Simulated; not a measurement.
# ZnCH3 on Ru (001)

The task, for Ru: cut and relax a (001) slab, then find where and how strongly ZnCH3 adsorbs.

Method: DFT PBE+D3(BJ), scalar-relativistic, plane waves, PAW.

2 further runs of the same task are left out: 1 for a known fault of the program, 1 set aside as unsound or not needed.

## 1. The structure to begin with

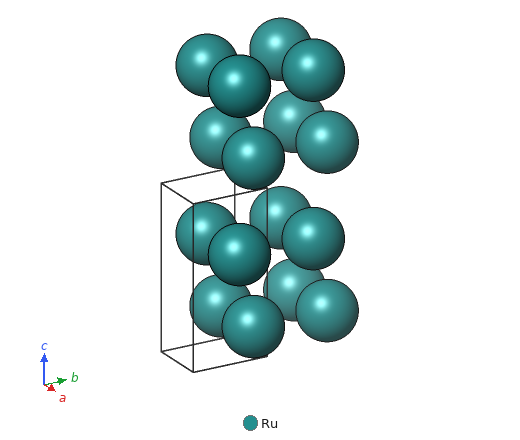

Start, viewed slightly off an axis; ruthenium teal. 2×2×2 cells are drawn.

Coordinates:

```
CELL_PARAMETERS angstrom
2.69759 0.00000 0.00000
-1.34880 2.33619 0.00000
0.00000 0.00000 4.26582
ATOMIC_POSITIONS crystal
Ru 0.33333 0.66667 0.25000
Ru 0.66667 0.33333 0.75000
```

This cell was relaxed beforehand with the same method: volume 13.44 Å³/atom, gap on the mesh none (metal).

## 2. The slab

Miller indices refer to the conventional cell of the relaxed bulk, P6_3/mmc (No. 194): a = 2.698 Å, b = 2.698 Å, c = 4.266 Å, α = 90.00°, β = 90.00°, γ = 120.00°.

A (001) slab, 6.4 Å thick as cut, with 17 Å of vacuum, in a 2×2 surface cell; its outer planes are Ru (top) and Ru (bottom).

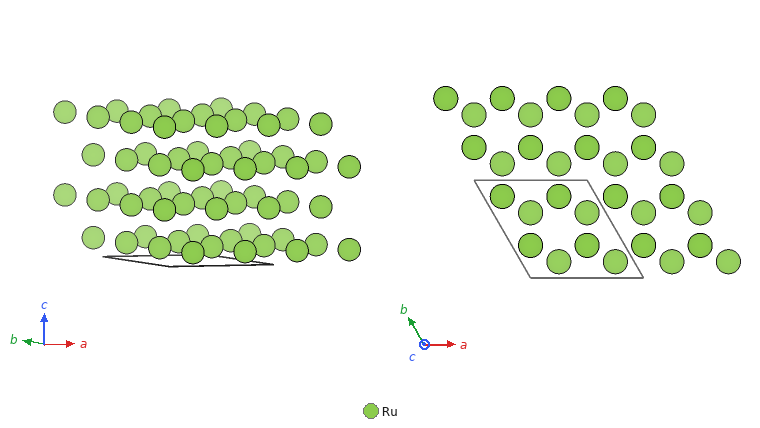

The slab as cut, seen from the side (left, normal up) and from above (right); ruthenium green. 2×2 surface cells are drawn, with atoms on the cell's edges repeated; the outline under the slab is one cell, and the vacuum is left out.

## 3. Relaxing the clean slab

Input file input.yaml:

```yaml
crystal:
  lattice:
    - [5.3951895498, 0.0, 0.0]
    - [-2.6975947749, 4.6723712083, 0.0]
    - [0.0, 0.0, 23.398726996]
  atoms:
    - { symbol: Ru, position: [0.3333333333, 0.1666666667, 0.3632676257] }
    - { symbol: Ru, position: [0.3333333333, 0.6666666667, 0.3632676257] }
    - { symbol: Ru, position: [0.8333333333, 0.1666666667, 0.3632676257] }
    - { symbol: Ru, position: [0.8333333333, 0.6666666667, 0.3632676257] }
    - { symbol: Ru, position: [0.1666666667, 0.3333333333, 0.4544225419] }
    - { symbol: Ru, position: [0.1666666667, 0.8333333333, 0.4544225419] }
    - { symbol: Ru, position: [0.6666666667, 0.3333333333, 0.4544225419] }
    - { symbol: Ru, position: [0.6666666667, 0.8333333333, 0.4544225419] }
    - { symbol: Ru, position: [0.3333333333, 0.1666666667, 0.5455774581] }
    - { symbol: Ru, position: [0.3333333333, 0.6666666667, 0.5455774581] }
    - { symbol: Ru, position: [0.8333333333, 0.1666666667, 0.5455774581] }
    - { symbol: Ru, position: [0.8333333333, 0.6666666667, 0.5455774581] }
    - { symbol: Ru, position: [0.1666666667, 0.3333333333, 0.6367323743] }
    - { symbol: Ru, position: [0.1666666667, 0.8333333333, 0.6367323743] }
    - { symbol: Ru, position: [0.6666666667, 0.3333333333, 0.6367323743] }
    - { symbol: Ru, position: [0.6666666667, 0.8333333333, 0.6367323743] }
basis:
  ecutwfc: 420
kpoints:
  mp_grid: { grid: [6, 6, 1] }
hamiltonian:
  xc: pbe
  dispersion: d3bj
scf:
  occupations: { method: gaussian, width: 0.1 }
output:
  forces: true
  eigenvalues: true
  write_density: true
  write_potential: true
  elf: true
  volumetric_format: npy
relax:
  adjacent_minimum: "off"
  f_tol: 0.03
  max_steps: 70
  constraints: [{ sites: [0, 1, 2, 3, 4, 5, 6, 7] }]
efield:
  axis: 3
  dipole_correction: true
  ramp_width: 0.04
```

The run is started by

```console
dft run input.yaml --threads 4 --pin off --max-ram 10240MiB --backend cpu --events-out ev --progress --plain --runs-dir out
```

Output:

```text
Warning: RAYON_NUM_THREADS=4 ignored (pool sized by the plan → 4); use --threads N
Engine: dft, aarch64-unknown-linux-gnu
Pseudopotentials: kind: paw
Pseudopotential: Ru, paw, valence charge 16, recommended cutoff 420 eV (normal), Ru.paw
Functional definition: PBE
  parameter kappa = 0.804
  parameter beta = 0.06672455060314922
  exchange = pbe_x(kappa = kappa, mu = beta*pi^2/3)
  correlation = pbe_c(beta = beta)
Crystal: 16 atoms, lattice volume = 589.843 Å³
Basis set: ecut = 420 eV, 11425 PW (Γ), exchange–correlation on 80×80×320 points (8 copies of the dense FFT grid, shifted against one another)
Bands: 154, of which v1, the nominal top of the filled ones, is band 128 counted from 1 (127 counted from 0)
Symmetry: 24 space group operations
k-points: 7 of 36 (time reversal used)
Non-local potential: Ru, projectors of the file, l = 0: 3, l = 1: 2, l = 2: 2, l = 3: 1
PAW form: soft (Blöchl's): semilocal exchange-correlation on the pseudo side does not see the compensation charge
PAW one-centre angular grid: Ru, 590 points (default); XC on 64 Gauss nodes
Initial density: superposition of atomic densities (neutral atoms: chi_scale 0, normalization atom), corrected by the library's trained network
Initial wavefunctions: pseudopotential atomic-orbital guess
Functional: x = pbe(κ = 0.804, μ = 0.2195149727645171), c = pbe(β = 0.06672455060314922)
SCF iter   1: F=—  HF=-94058.035094 eV  |F-HF|=—  |Δ(HF+E_count)|=         —  Δρ=8.86e-3  dr2=2.07e0  ethr=1.77e-3  p=0.000 e·Å  D=3.06e-14 V/Å  ΔV_dip=-0.00 eV  dr2_dipole=7.00e-7  V_vac-E_F(+/−)=4.73/4.73 eV  ⟨swp⟩=7.1  Hψ=4365  notcnv=0
efield: sawtooth ramp at fractional position 0.9800 (placed from the atoms, in the widest stretch of the axis that holds none; the zero of the levels goes with the place), width 0.0400; the density the first Hamiltonian is built on has a dipole p = 0.000 e·Å; the dipole correction subtracts the counter field D = 3.06e-14 V/Å, which shifts the + side's vacuum level by -0.00 eV against the − side's; the planar-averaged density in the ramp window peaks in size at 5.1e-6 e/Å³
preconditioner: auto → LDOS  [metal: Δε(μ)=0.034 eV  Ē_g=4.337 eV  σ=0.100 eV  W_gap=0.19  n_scr=124 (ndim 8)  ℏωp=17.3 eV  f_vac=0.569  D(μ)=17.14/eV (n_scr^D=94)  β→1.0]
SCF iter   2: F=—  HF=-94058.012868 eV  |F-HF|=—  |Δ(HF+E_count)|=   2.22e-2  Δρ=4.98e-3  dr2=3.68e-1  ethr=8.08e-4  p=0.000 e·Å  D=1.18e-5 V/Å  ΔV_dip=-0.00 eV  dr2_dipole=4.68e-7  V_vac-E_F(+/−)=4.98/4.98 eV  ⟨swp⟩=1.4  Hψ=1254  notcnv=0  defer=27
SCF iter   3: F=—  HF=-94057.988510 eV  |F-HF|=—  |Δ(HF+E_count)|=   2.44e-2  Δρ=9.87e-4  dr2=6.67e-3  ethr=1.44e-4  p=0.000 e·Å  D=3.76e-6 V/Å  ΔV_dip=-0.00 eV  dr2_dipole=1.06e-7  V_vac-E_F(+/−)=5.04/5.04 eV  ⟨swp⟩=2.0  Hψ=1247  notcnv=0  defer=27
SCF iter   4: F=—  HF=-94057.988616 eV  |F-HF|=—  |Δ(HF+E_count)|=   1.06e-4  Δρ=2.43e-4  dr2=8.20e-4  ethr=2.60e-6  p=0.000 e·Å  D=2.69e-6 V/Å  ΔV_dip=-0.00 eV  dr2_dipole=7.03e-9  V_vac-E_F(+/−)=5.07/5.07 eV  ⟨swp⟩=2.3  Hψ=1564  notcnv=0  defer=17
SCF iter   5: F=—  HF=-94057.988542 eV  |F-HF|=—  |Δ(HF+E_count)|=   7.38e-5  Δρ=7.94e-5  dr2=9.91e-5  ethr=3.20e-7  p=0.000 e·Å  D=9.36e-7 V/Å  ΔV_dip=-0.00 eV  dr2_dipole=3.43e-12  V_vac-E_F(+/−)=5.09/5.09 eV  ⟨swp⟩=2.3  Hψ=1464  notcnv=0  defer=17
SCF iter   6: F=—  HF=-94057.988542 eV  |F-HF|=—  |Δ(HF+E_count)|=   1.93e-7  Δρ=5.05e-5  dr2=2.76e-5  ethr=8.79e-9  p=0.000 e·Å  D=2.73e-7 V/Å  ΔV_dip=-0.00 eV  dr2_dipole=3.90e-10  V_vac-E_F(+/−)=5.10/5.10 eV  ⟨swp⟩=20.9  Hψ=12593  notcnv=0
SCF iter   7: F=-94057.988539 eV  HF=-94057.988538 eV  |F-HF|=4.09e-7  |Δ(HF+E_count)|=   3.72e-6  Δρ=1.54e-5  dr2=2.34e-6  ethr=8.79e-9  p=0.000 e·Å  D=6.31e-8 V/Å  ΔV_dip=-0.00 eV  dr2_dipole=1.67e-10  V_vac-E_F(+/−)=5.10/5.10 eV  ⟨swp⟩=15.0  Hψ=11461  notcnv=0
SCF 1 converged in 7 iterations: F = -94057.988539 eV  dr2 = 2.34e-6
relax step   1: F+E_penalty+E_count = -94057.98853853 eV  Δ(F+E_penalty+E_count) = +0.000e0 eV  max|allowed force component| = 5.445e-1 eV/Å  Δτ_max = 0.0000 Å  (7 SCF iters, dr2 threshold 2.25e-5 eV, accepted)
[... 14 lines left out ...]
relax step   2: F+E_penalty+E_count = -94058.02126353 eV  Δ(F+E_penalty+E_count) = -3.273e-2 eV  max|allowed force component| = 3.933e-1 eV/Å  Δτ_max = 0.1049 Å  (7 SCF iters, dr2 threshold 1.85e-5 eV, accepted)
[... 9 lines left out ...]
relax step   3: F+E_penalty+E_count = -94058.05149018 eV  Δ(F+E_penalty+E_count) = -3.023e-2 eV  max|allowed force component| = 1.673e-2 eV/Å  Δτ_max = 0.0445 Å  (6 SCF iters, dr2 threshold 9.67e-6 eV, accepted)
[... 8 lines left out ...]
relax step   4: F+E_penalty+E_count = -94058.05149520 eV  Δ(F+E_penalty+E_count) = -5.022e-6 eV  max|allowed force component| = 1.647e-2 eV/Å  Δτ_max = 0.0000 Å  (4 SCF iters, accepted)
SCF converged after 4 iterations
Free energy (F): -94058.051495 eV
Harris-Foulkes:  -94058.051495 eV  (|F-HF|=2.36e-9)
Internal energy: -94057.956903 eV  (E = F + TS)
E sigma→0 (E₀):  -94058.004199 eV
Entropy (-TS):   -0.094592 eV (-5.912 meV/atom)
Fermi energy:    5.521096 eV
Dipole field:    D = 0.001097 V/Å  (p = 0.003577 e·Å, saw-weighted, corrected)
Work function:   Φ+ = 5.0601 eV   Φ− = 5.0859 eV
Levels:          The Fermi level and band energies are counted from a zero that moves with the ramp; work functions are not
--- Per-component energies (eV) ---
  E_band       = -5420.457914
  E_kinetic    = 8217.651415
  E_local      = -402459.204281  (includes V_loc(G=0)·N_el)
  E_nonlocal   = 5496.232148
  E_hartree    = 195344.628415
  E_xc         = -3038.626633
  E_vxc        = -3813.434723  (∫ρ·V_xc dr)
  E_paw        = -55374.259571  (= ΣΔE_a)
  E_vpaw       = -3550.969753  (= ΣTr[D̂ρ^β])
  E_aug_tail   = -0.003105  (compensation charges beyond the density's cutoff)
  E_efield     = 0.000002  (sawtooth field / dipole correction)
  E_vefield    = 0.004523  (∫n·V_field dr)
  E_ewald      = 157763.014177
  E_disp       = -7.389469  (pairwise vdW)
  E_smearing   = -0.094592  (= −TS)
  E_closure    = 0.000000  (closes the sum)
  Σ components = -94058.051495   (vs F -94058.051495, Δ=0.00e0)
--- Forces (eV/Å), atoms counted from 1 ---
  atom   1  Ru     0.00000000     0.00000000     0.51445300
  atom   2  Ru     0.00000000     0.00000000     0.51445300
  atom   3  Ru     0.00000000     0.00000000     0.51445300
  atom   4  Ru     0.00000000     0.00000000     0.51445300
  atom   5  Ru    -0.00000000    -0.00000000    -0.51942483
  atom   6  Ru    -0.00000000    -0.00000000    -0.51942483
  atom   7  Ru    -0.00000000    -0.00000000    -0.51942483
  atom   8  Ru    -0.00000000    -0.00000000    -0.51942483
  atom   9  Ru    -0.00000000    -0.00000000    -0.01153914
  atom  10  Ru    -0.00000000    -0.00000000    -0.01153914
  atom  11  Ru     0.00000000    -0.00000000    -0.01153914
  atom  12  Ru    -0.00000000    -0.00000000    -0.01153914
  atom  13  Ru     0.00000000    -0.00000000     0.01647087
  atom  14  Ru     0.00000000    -0.00000000     0.01647087
  atom  15  Ru     0.00000000    -0.00000000     0.01647087
  atom  16  Ru     0.00000000    -0.00000000     0.01647087
  max |Σ_I F_I| component: 1.60e-4 eV/Å
--- Band table (eV; the first three rows and the last of 7) ---
  k-point 0: bands = ["-67.7518", "-67.6342", "-67.6050", "-67.6050", "-67.6050", "-67.5471", "-67.5471", "-67.5471", "-67.2198", "-67.1704", "-67.1182", "-67.1182", "-67.1182", "-67.0663", "-67.0663", "-67.0663", "-38.1498", "-38.1498", "-38.1498", "-38.1233", "-38.0772", "-38.0772", "-38.0772", "-37.7540", "-37.7540", "-37.7540", "-37.6628", "-37.6628", "-37.6628", "-37.6504", "-37.5161", "-37.5161", "-37.5161", "-37.4073", "-37.4073", "-37.4073", "-37.3626", "-37.3626", "-37.3626", "-37.2999", "-37.2999", "-37.2917", "-37.2917", "-37.2917", "-37.1989", "-37.1989", "-37.1150", "-37.0848", "-37.0848", "-37.0848", "-37.0347", "-37.0347", "-37.0347", "-36.9812", "-36.9453", "-36.9453", "-36.9453", "-36.8959", "-36.8959", "-36.8959", "-36.7752", "-36.7752", "-36.7230", "-36.7230", "-2.0526", "-0.8688", "-0.6788", "-0.6788", "-0.6788", "-0.5637", "-0.5637", "-0.5637", "-0.4405", "-0.4108", "-0.4108", "-0.4108", "-0.0994", "0.4325", "0.4325", "0.4325", "0.8742", "0.8742", "0.8742", "0.9663", "0.9663", "0.9663", "1.6594", "1.6594", "1.6594", "2.6125", "2.6125", "2.7422", "2.7422", "2.7422", "2.7944", "2.7944", "2.8903", "2.8959", "2.8959", "2.8959", "2.9729", "3.4194", "3.4194", "3.5505", "3.5505", "3.7704", "4.0191", "4.0191", "4.0191", "4.1358", "4.1358", "4.1358", "4.5123", "4.5123", "4.5123", "4.6646", "4.6646", "5.6295", "5.6742", "5.6742", "5.6742", "5.6966", "5.6966", "5.7162", "5.7162", "5.7162", "6.5195", "6.5195", "6.6102", "6.6102", "6.6102", "6.7078", "6.7184", "6.7184", "6.9389", "6.9389", "6.9389", "6.9455", "6.9455", "6.9455", "7.1542", "7.1542", "7.1542", "7.5643", "7.5643", "7.5643", "7.6167", "7.6167", "7.6167", "7.9982", "7.9982", "7.9982", "8.8206", "8.8206"]
[... 3 lines left out ...]
--- Relaxed structure (4 steps of the walk, 4 accepted, 0 SCFs on fresh bases) ---
  F+E_penalty+E_count = -94058.05149520 eV   max|allowed force component| = 1.647e-2 eV/Å
  atoms:
    - { symbol: Ru, position: [0.33333333333333337, 0.1666666666666666, 0.36326762570000004] }
    - { symbol: Ru, position: [0.33333333333333337, 0.6666666666666666, 0.36326762570000004] }
    - { symbol: Ru, position: [0.8333333333333333, 0.1666666666666666, 0.36326762570000004] }
    - { symbol: Ru, position: [0.8333333333333333, 0.6666666666666666, 0.36326762570000004] }
    - { symbol: Ru, position: [0.16666666666666666, 0.33333333333333337, 0.4544225419] }
    - { symbol: Ru, position: [0.16666666666666663, 0.8333333333333333, 0.4544225419] }
    - { symbol: Ru, position: [0.6666666666666666, 0.33333333333333337, 0.4544225419] }
    - { symbol: Ru, position: [0.6666666666666666, 0.8333333333333333, 0.4544225419] }
    - { symbol: Ru, position: [0.33333333333333337, 0.1666666666666666, 0.545410472121382] }
    - { symbol: Ru, position: [0.33333333333333337, 0.6666666666666666, 0.545410472121382] }
    - { symbol: Ru, position: [0.8333333333333333, 0.1666666666666666, 0.545410472121382] }
    - { symbol: Ru, position: [0.8333333333333333, 0.6666666666666666, 0.545410472121382] }
    - { symbol: Ru, position: [0.16666666666666663, 0.33333333333333337, 0.6341494593120249] }
    - { symbol: Ru, position: [0.16666666666666663, 0.8333333333333333, 0.6341494593120249] }
    - { symbol: Ru, position: [0.6666666666666666, 0.33333333333333337, 0.6341494593120249] }
    - { symbol: Ru, position: [0.6666666666666666, 0.8333333333333333, 0.6341494593120249] }
```

Run time: 2.3 min. Hardware: 4 threads of Arm Neoverse N1, shared host; peak memory 2 GiB.

Step by step:

```
step  E - E(step 1) (eV/cell)  largest force component (eV/Å)
   1                   0.0000                          0.5445
   2                  -0.0327                          0.3933
   3                  -0.0630                          0.0167
   4                  -0.0630                          0.0165
```

Step 1 is the start.

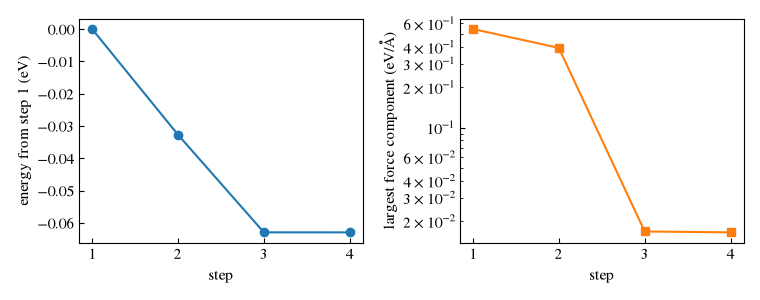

Energy and largest force along the relaxation.

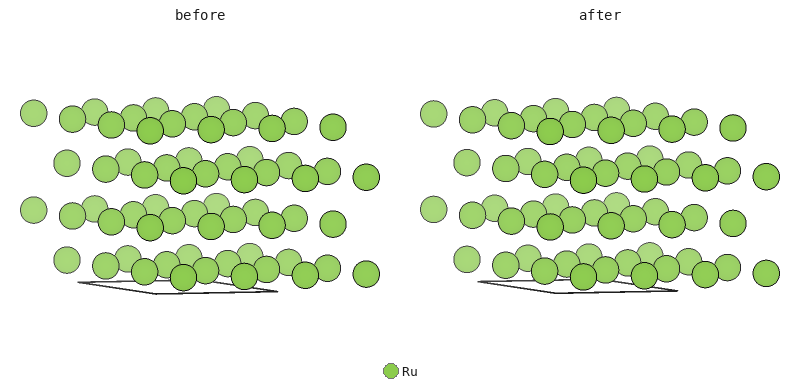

The structure before (left) and after (right) the relaxation, drawn at the same scale. The change is too small to see at this scale.

The cell repeats along c, and a dipole correction in the vacuum removes the field between the copies.

Atoms 1, 2, 3, 4, 5, 6, 7, 8, counted from 1, stay fixed.

From the log: work function 5.06 eV (top face), 5.09 eV (bottom face).

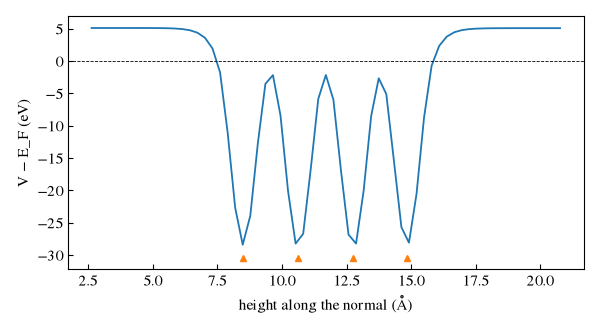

Plane-averaged electrostatic potential energy of an electron across the slab, counted from the Fermi level; triangles mark the atomic planes. The flat parts are the vacuum levels.

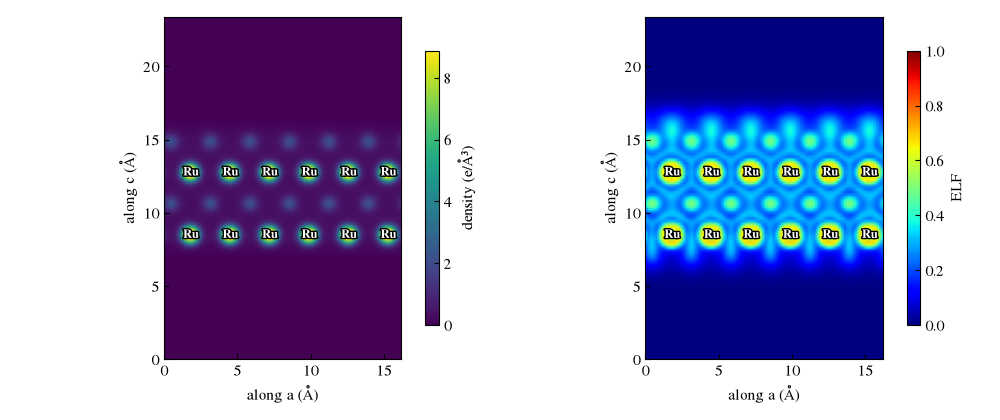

Density (left) and ELF (right) in a lattice plane of the grid's cell (edges 5.40 and 23.40 Å, at 0.167 of the third edge), which holds Ru. Only atoms in the plane are labelled; the density scale stops at 8.87 e/Å³. Both are smooth fields of the valence electrons: close to the nuclei they are not physical.

(Part 1 of 3 ends here.)
